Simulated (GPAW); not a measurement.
# Bands of GaP along high-symmetry lines

GaP (space group R3̄m, No. 166); a = 3.886 Å and c = 19.292 Å. The plot shows bands calculated in GPAW with the LDA functional (a plane-wave cutoff of 450 eV). Dots are the computed points. Zero is the top of the valence band.

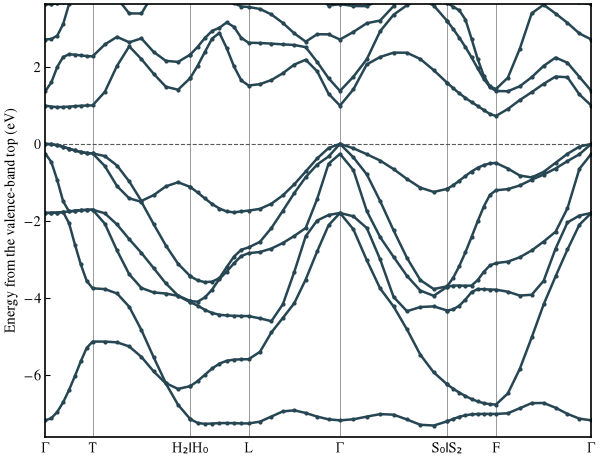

On the lines shown, the highest filled state is at Γ, the lowest empty one at F. The gap between them is 0.72 eV and indirect; the smallest vertical gap is 0.98 eV, between Γ and T (about 13 % of the way from Γ). The uppermost set of filled bands, six in number, spans 7.3 eV on these lines. Gaps from LDA tend to fall short of measured ones, often by a third or more. This is not the usual form of GaP, which has the space group F4̄3m.

Wall times in the study that this comes from, which may hold more runs than are used here (GPAW, LDA, GaP, 4 atoms, cutoff 450 eV), all on 4 MPI ranks of Arm Neoverse V1, shared host:

| run | k-mesh | wall time |
| --- | --- | --- |
| SCF | 8×8×8 | 25 s |
| bands | – | 22 s |

Each time is that of one step. Some steps read the files of earlier runs, which need not all be listed here.
